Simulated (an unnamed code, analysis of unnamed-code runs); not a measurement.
# Preparing ScOF (P2_1/c) as a host crystal, part 3 of 3

Aim: the runs on the perfect crystal ScOF (P2_1/c) that a defect calculation needs first.

unnamed code; plane-wave PAW DFT, r2SCAN; relaxation of the host's cell and atoms (the session's first sound run).

So far: The starting structure; Host cell relaxation; Primitive cell on a dense mesh; Self-consistent run; Defect free supercell relaxed from its symmetric sites.

### 6. Defect free supercell relaxed from displaced atoms

This step: plane-wave PAW DFT, r2SCAN; relaxation of the defect-free supercell from random displacements, a test of the host's stability (unnamed code).

Contents of pristine.rattled/input.yaml:

```yaml
crystal:
  lattice:
    - [-6.0640684543, 5.1449317639, 5.1580266713]
    - [4.2741827009, -5.1449317639, 5.1608391129]
    - [6.0640684543, 5.1449317639, -5.1580266713]
  atoms:
    - { symbol: Sc, position: [0.3801091558, 0.4897751062, 0.5821896681] }
    - { symbol: Sc, position: [0.3801091558, 0.9897751062, 0.0821896681] }
    - { symbol: Sc, position: [0.8801091558, 0.4897751062, 0.0821896681] }
    - { symbol: Sc, position: [0.8801091558, 0.9897751062, 0.5821896681] }
    - { symbol: Sc, position: [0.0924145619, 0.2602248938, 0.1403340496] }
    - { symbol: Sc, position: [0.0924145619, 0.7602248938, 0.6403340496] }
    - { symbol: Sc, position: [0.5924145619, 0.2602248938, 0.6403340496] }
    - { symbol: Sc, position: [0.5924145619, 0.7602248938, 0.1403340496] }
    - { symbol: Sc, position: [0.1198908442, 0.0102248938, 0.4178103319] }
    - { symbol: Sc, position: [0.1198908442, 0.5102248938, 0.9178103319] }
    - { symbol: Sc, position: [0.6198908442, 0.0102248938, 0.9178103319] }
    - { symbol: Sc, position: [0.6198908442, 0.5102248938, 0.4178103319] }
    - { symbol: Sc, position: [0.4075854381, 0.2397751062, 0.8596659504] }
    - { symbol: Sc, position: [0.4075854381, 0.7397751062, 0.3596659504] }
    - { symbol: Sc, position: [0.9075854381, 0.2397751062, 0.3596659504] }
    - { symbol: Sc, position: [0.9075854381, 0.7397751062, 0.8596659504] }
    - { symbol: O, position: [0.37926122, 0.278201848, 0.6451512837] }
    - { symbol: O, position: [0.37926122, 0.778201848, 0.1451512837] }
    - { symbol: O, position: [0.87926122, 0.278201848, 0.1451512837] }
    - { symbol: O, position: [0.87926122, 0.778201848, 0.6451512837] }
    - { symbol: O, position: [0.3669494356, 0.471798152, 0.351059372] }
    - { symbol: O, position: [0.3669494356, 0.971798152, 0.851059372] }
    - { symbol: O, position: [0.8669494356, 0.471798152, 0.851059372] }
    - { symbol: O, position: [0.8669494356, 0.971798152, 0.351059372] }
    - { symbol: O, position: [0.12073878, 0.221798152, 0.3548487163] }
    - { symbol: O, position: [0.12073878, 0.721798152, 0.8548487163] }
    - { symbol: O, position: [0.62073878, 0.221798152, 0.8548487163] }
    - { symbol: O, position: [0.62073878, 0.721798152, 0.3548487163] }
    - { symbol: O, position: [0.1330505644, 0.028201848, 0.648940628] }
    - { symbol: O, position: [0.1330505644, 0.528201848, 0.148940628] }
    - { symbol: O, position: [0.6330505644, 0.028201848, 0.148940628] }
    - { symbol: O, position: [0.6330505644, 0.528201848, 0.648940628] }
    - { symbol: F, position: [0.4933476349, 0.3008987945, 0.1348630949] }
    - { symbol: F, position: [0.4933476349, 0.8008987945, 0.6348630949] }
    - { symbol: F, position: [0.9933476349, 0.3008987945, 0.6348630949] }
    - { symbol: F, position: [0.9933476349, 0.8008987945, 0.1348630949] }
    - { symbol: F, position: [0.3339643004, 0.4491012055, 0.9424488404] }
    - { symbol: F, position: [0.3339643004, 0.9491012055, 0.4424488404] }
    - { symbol: F, position: [0.8339643004, 0.4491012055, 0.4424488404] }
    - { symbol: F, position: [0.8339643004, 0.9491012055, 0.9424488404] }
    - { symbol: F, position: [0.0066523651, 0.1991012055, 0.8651369051] }
    - { symbol: F, position: [0.0066523651, 0.6991012055, 0.3651369051] }
    - { symbol: F, position: [0.5066523651, 0.1991012055, 0.3651369051] }
    - { symbol: F, position: [0.5066523651, 0.6991012055, 0.8651369051] }
    - { symbol: F, position: [0.1660356996, 0.0508987945, 0.0575511596] }
    - { symbol: F, position: [0.1660356996, 0.5508987945, 0.5575511596] }
    - { symbol: F, position: [0.6660356996, 0.0508987945, 0.5575511596] }
    - { symbol: F, position: [0.6660356996, 0.5508987945, 0.0575511596] }
basis:
  ecutwfc: 500
  xc_grid: 2
hamiltonian:
  xc: r2scan
kpoints:
  mp_grid: { grid: [1, 1, 1] }
scf:
  occupations: { method: fermi_dirac, width: 0.01 }
  max_iter: 80
output:
  forces: true
relax:
  f_tol: 0.01
  max_steps: 120
  random_displacement: { amplitude: 0.08, seed: 57 }
checkpoint:
  write: "../pristine.rattled.run"
  compress: false
  write_wavefunctions: false
  write_every: 100000
```

Run with:

```
dft run input.yaml --threads 4 --pin off --max-ram 7536MiB --backend cpu --events-out ev --progress --plain --runs-dir out
```

Numbers of over 12 decimals in the logs are rounded to 6 here.

Log:

```text
[...]
Crystal: 48 atoms, lattice volume = 548.882 Å³
Basis set: ecut = 500 eV, 13947 PW (Γ), exchange–correlation on 144×128×144 points (8 copies of the dense FFT grid, shifted against one another)
Bands: 240, of which v1, the nominal top of the filled ones, is band 192 counted from 1 (191 counted from 0)
Symmetry: 1 space group operations
k-points: 1
[...]
SCF iter   1: F=—  HF=-56407.811022 eV  |F-HF|=—  |Δ(HF+E_count)|=         —  Δρ=1.60e-2  dr2=1.48e0  dr2_τ=2.13e0  ethr=1.77e-3  ⟨swp⟩=5.0  Hψ=779  notcnv=0  defer=30
[...]
SCF iter   8: F=-56408.756162 eV  HF=-56408.756162 eV  |F-HF|=2.02e-7  |Δ(HF+E_count)|=   3.14e-6  Δρ=1.20e-5  dr2=7.99e-7  dr2_τ=7.94e-8  ethr=6.51e-10  ⟨swp⟩=3.0  Hψ=743  notcnv=0
SCF 1 converged in 8 iterations: F = -56408.756162 eV  dr2 = 7.99e-7
[...]
relax step   1: F+E_penalty+E_count = -56408.75616200 eV  Δ(F+E_penalty+E_count) = +0.000e0 eV  max|allowed force component| = 2.465e0 eV/Å  Δτ_max = 0.0000 Å  (8 SCF iters, dr2 threshold 2.50e-6 eV, accepted)
[...]
relax step   2: F+E_penalty+E_count = -56410.34102905 eV  Δ(F+E_penalty+E_count) = -1.585e0 eV  max|allowed force component| = 7.354e-1 eV/Å  Δτ_max = 0.1285 Å  (7 SCF iters, dr2 threshold 1.00e-4 eV, accepted)
relax step   3: F+E_penalty+E_count = -56410.74612250 eV  Δ(F+E_penalty+E_count) = -4.051e-1 eV  max|allowed force component| = 3.830e-2 eV/Å  Δτ_max = 0.0940 Å  (6 SCF iters, dr2 threshold 3.38e-5 eV, accepted)
SCF iter   1: F=—  HF=-56410.732745 eV  |F-HF|=—  |Δ(HF+E_count)|=         —  Δρ=1.22e-3  dr2=3.52e-3  dr2_τ=9.30e-2  ethr=1.12e-5  ⟨swp⟩=3.0  Hψ=410  notcnv=0  defer=21
[...]
SCF iter   7: F=-56410.748249 eV  HF=-56410.748249 eV  |F-HF|=5.53e-10  |Δ(HF+E_count)|=   8.91e-9  Δρ=1.78e-6  dr2=1.23e-8  dr2_τ=1.98e-9  ethr=2.60e-11  ⟨swp⟩=4.0  Hψ=558  notcnv=0
SCF 4 converged in 7 iterations: F = -56410.748249 eV  dr2 = 1.23e-8
relax step   4: F+E_penalty+E_count = -56410.74824855 eV  Δ(F+E_penalty+E_count) = -2.126e-3 eV  max|allowed force component| = 2.762e-3 eV/Å  Δτ_max = 0.0182 Å  (7 SCF iters, accepted)
[...]
SCF iter   2: F=-56410.748249 eV  HF=-56410.748249 eV  |F-HF|=1.35e-9  |Δ(HF+E_count)|=   1.43e-9  Δρ=8.86e-7  dr2=3.67e-9  dr2_τ=4.23e-10  ethr=3.21e-12  ⟨swp⟩=3.0  Hψ=526  notcnv=0
SCF 5 converged in 2 iterations: F = -56410.748249 eV  dr2 = 3.67e-9
SCF converged after 2 iterations
Free energy (F): -56410.748249 eV
[...]
Internal energy: -56410.748249 eV  (E = F + TS)
E sigma→0 (E₀):  -56410.748249 eV
Fermi energy:    9.653112 eV
[...]
--- Forces (eV/Å), atoms counted from 1 ---
  atom   1  Sc     0.00245947    -0.00009320     0.00078245
  atom   2  Sc     0.00256756    -0.00012154     0.00168199
  atom   3  Sc     0.00251140    -0.00035261     0.00116429
  atom   4  Sc     0.00215599     0.00033853     0.00146419
  atom   5  Sc    -0.00211014     0.00001250    -0.00112453
  atom   6  Sc    -0.00202227    -0.00090022    -0.00162732
  atom   7  Sc    -0.00248874    -0.00004177    -0.00175708
  atom   8  Sc    -0.00280003    -0.00081550    -0.00122094
  atom   9  Sc    -0.00216224    -0.00041820    -0.00161574
  atom  10  Sc    -0.00224570     0.00000666    -0.00123858
  atom  11  Sc    -0.00250556    -0.00020569    -0.00166727
  atom  12  Sc    -0.00213065     0.00020527    -0.00084193
  atom  13  Sc     0.00188251     0.00028038     0.00097054
  atom  14  Sc     0.00211311    -0.00039976     0.00138249
  atom  15  Sc     0.00212614     0.00029103     0.00118166
  atom  16  Sc     0.00181858     0.00012779     0.00135315
  atom  17  O     -0.00072993     0.00074485     0.00048059
  atom  18  O     -0.00044341     0.00079919     0.00054438
  atom  19  O     -0.00033404     0.00037426     0.00068806
  atom  20  O      0.00014015     0.00063880     0.00030547
  atom  21  O      0.00013530    -0.00008245    -0.00044507
  atom  22  O     -0.00019236     0.00057401    -0.00055560
  atom  23  O      0.00046140     0.00049309    -0.00043152
  atom  24  O     -0.00009828     0.00086039    -0.00035332
  atom  25  O     -0.00011909     0.00028243    -0.00051623
  atom  26  O      0.00059456    -0.00035188    -0.00059469
  atom  27  O      0.00026309    -0.00034258    -0.00033372
  atom  28  O      0.00061926    -0.00035633    -0.00025691
  atom  29  O     -0.00063016    -0.00039144     0.00082557
  atom  30  O      0.00014808    -0.00030233     0.00083566
  atom  31  O     -0.00098700    -0.00020353     0.00045270
  atom  32  O     -0.00018293    -0.00008151     0.00053344
  atom  33  F      0.00054451     0.00128983    -0.00083890
  atom  34  F      0.00155299     0.00045017    -0.00112062
  atom  35  F      0.00135364    -0.00047152    -0.00171407
  atom  36  F      0.00147108     0.00017810    -0.00179212
  atom  37  F     -0.00069843     0.00102790     0.00119512
  atom  38  F     -0.00149681     0.00052616     0.00155466
  atom  39  F     -0.00074988     0.00088472     0.00129583
  atom  40  F     -0.00069958     0.00071514     0.00068437
  atom  41  F     -0.00119066    -0.00010054     0.00170252
  atom  42  F     -0.00102411    -0.00086352     0.00071963
  atom  43  F     -0.00117670    -0.00069323     0.00172366
  atom  44  F     -0.00092897    -0.00137726     0.00066347
  atom  45  F      0.00081623    -0.00031251    -0.00092019
  atom  46  F      0.00080147    -0.00050726    -0.00165401
  atom  47  F      0.00065500    -0.00102285    -0.00114069
  atom  48  F      0.00085098    -0.00104123    -0.00129928
  max |Σ_I F_I| component: 2.11e-3 eV/Å
--- Relaxed structure (4 steps of the walk, 4 accepted, 0 SCFs on fresh bases) ---
  F+E_penalty+E_count = -56410.74824855 eV   max|allowed force component| = 2.762e-3 eV/Å
  atoms:
    - { symbol: Sc, position: [0.381269, 0.491567, 0.583138] }
    - { symbol: Sc, position: [0.381243, 0.991542, 0.083125] }
    - { symbol: Sc, position: [0.881271, 0.491558, 0.083135] }
    - { symbol: Sc, position: [0.881252, 0.991545, 0.583129] }
    - { symbol: Sc, position: [0.093560, 0.261838, 0.141111] }
    - { symbol: Sc, position: [0.093582, 0.761857, 0.641116] }
    - { symbol: Sc, position: [0.593569, 0.261854, 0.641121] }
    - { symbol: Sc, position: [0.593568, 0.761857, 0.141129] }
    - { symbol: Sc, position: [0.121157, 0.011861, 0.418706] }
    - { symbol: Sc, position: [0.121147, 0.511844, 0.918692] }
    - { symbol: Sc, position: [0.621157, 0.011862, 0.918709] }
    - { symbol: Sc, position: [0.621134, 0.511833, 0.418684] }
    - { symbol: Sc, position: [0.408841, 0.241566, 0.860717] }
    - { symbol: Sc, position: [0.408835, 0.741548, 0.360718] }
    - { symbol: Sc, position: [0.908837, 0.241556, 0.360714] }
    - { symbol: Sc, position: [0.908840, 0.741552, 0.860702] }
    - { symbol: O, position: [0.380664, 0.280353, 0.646366] }
    - { symbol: O, position: [0.380651, 0.780336, 0.146362] }
    - { symbol: O, position: [0.880659, 0.280335, 0.146359] }
    - { symbol: O, position: [0.880660, 0.780320, 0.646338] }
    - { symbol: O, position: [0.368008, 0.473057, 0.351743] }
    - { symbol: O, position: [0.368018, 0.973075, 0.851744] }
    - { symbol: O, position: [0.868012, 0.473062, 0.851733] }
    - { symbol: O, position: [0.868004, 0.973062, 0.351736] }
    - { symbol: O, position: [0.121734, 0.223071, 0.355471] }
    - { symbol: O, position: [0.121741, 0.723054, 0.855453] }
    - { symbol: O, position: [0.621745, 0.223076, 0.855476] }
    - { symbol: O, position: [0.621728, 0.723056, 0.355464] }
    - { symbol: O, position: [0.134396, 0.030345, 0.650096] }
    - { symbol: O, position: [0.134393, 0.530318, 0.150082] }
    - { symbol: O, position: [0.634388, 0.030353, 0.150102] }
    - { symbol: O, position: [0.634397, 0.530335, 0.650083] }
    - { symbol: F, position: [0.491999, 0.301704, 0.134958] }
    - { symbol: F, position: [0.492096, 0.801716, 0.634988] }
    - { symbol: F, position: [0.992131, 0.301729, 0.634994] }
    - { symbol: F, position: [0.992123, 0.801732, 0.134990] }
    - { symbol: F, position: [0.335254, 0.451701, 0.941747] }
    - { symbol: F, position: [0.335263, 0.951688, 0.441814] }
    - { symbol: F, position: [0.835234, 0.451668, 0.441738] }
    - { symbol: F, position: [0.835263, 0.951698, 0.941753] }
    - { symbol: F, position: [0.010308, 0.201675, 0.866835] }
    - { symbol: F, position: [0.010374, 0.701704, 0.366863] }
    - { symbol: F, position: [0.510302, 0.201662, 0.366845] }
    - { symbol: F, position: [0.510414, 0.701717, 0.866890] }
    - { symbol: F, position: [0.167134, 0.051700, 0.060044] }
    - { symbol: F, position: [0.167179, 0.551745, 0.560072] }
    - { symbol: F, position: [0.667168, 0.051728, 0.560075] }
    - { symbol: F, position: [0.667183, 0.551730, 0.060113] }
```

The job ended after 23 s (4 threads of Intel Xeon Platinum 8259CL at 2.50GHz (Skylake/Cascade Lake), shared host; peak memory 1.1 GiB).

Relaxation path:

```tsv
step	energy less that of the first step (eV)	largest force component (eV/Å)
1	0.0000	2.4652
2	-1.5849	0.7354
3	-1.9900	0.0383
4	-1.9921	0.0028
```

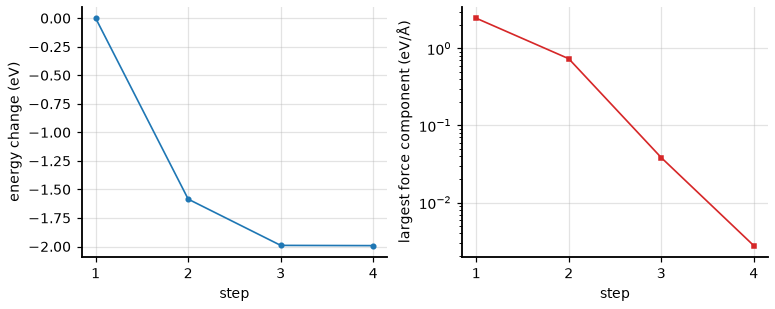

Energy and largest force along the relaxation.

The atoms that moved most (Å, from the sites as typed, ahead of the random displacement, the mean shift of all atoms taken out):

```tsv
atom	dx	dy	dz	length
F33	0.007	-0.013	-0.014	0.020
F44	-0.007	0.013	0.014	0.020
F48	0.007	0.013	-0.013	0.020
F42	-0.006	0.012	0.013	0.019
F37	-0.006	-0.013	0.013	0.019
F40	-0.007	-0.012	0.013	0.019
F39	-0.007	-0.012	0.013	0.019
F47	0.006	0.012	-0.013	0.019
```

The relaxation ends 42 meV an atom lower than the displaced start, with a largest force component of 0.0028 eV/Å.

### 7. Results

```json
{"primitive cell vectors, lengths": "5.169, 5.145, 5.236 Å", "supercell relaxed in its symmetry less the displaced and relaxed one": "0.000 eV", "energy an atom at the zone centre alone less that on the dense mesh": "0.003 eV"}
```

**Reading.** Step 2: The cell shrank by 0.7 % in volume. Step 2: First to last step the energy falls by 0.004 eV, across changes of basis; the largest move, 0.014 Å, is that of F12 and 3 other atoms alike. Step 6: The energy fell by 1.992 eV from the randomly displaced start; against the sites as typed, F33 ends farthest off, by 0.02 Å, once the mean shift is taken out. The displaced cell ends within 0.01 eV of the symmetric one relaxed in its symmetry, so no lower structure shows in this supercell. All at zero temperature.

[Logs are printed without paths, hosts, clocks, repeated set-up lines and the standing remarks that a program may print on its own settings, such as how far it seeks lower states.]

[Hosts, paths, dates, database ids (printed as entryN), source tags and the programs' standing remarks are cut or masked in the printed files.]

[Runs of the host that timed out are not shown.]

[For some hosts the program warned that the k-mesh of the response run may be too coarse for force constants and the static dielectric constant; such warnings are not always shown.]
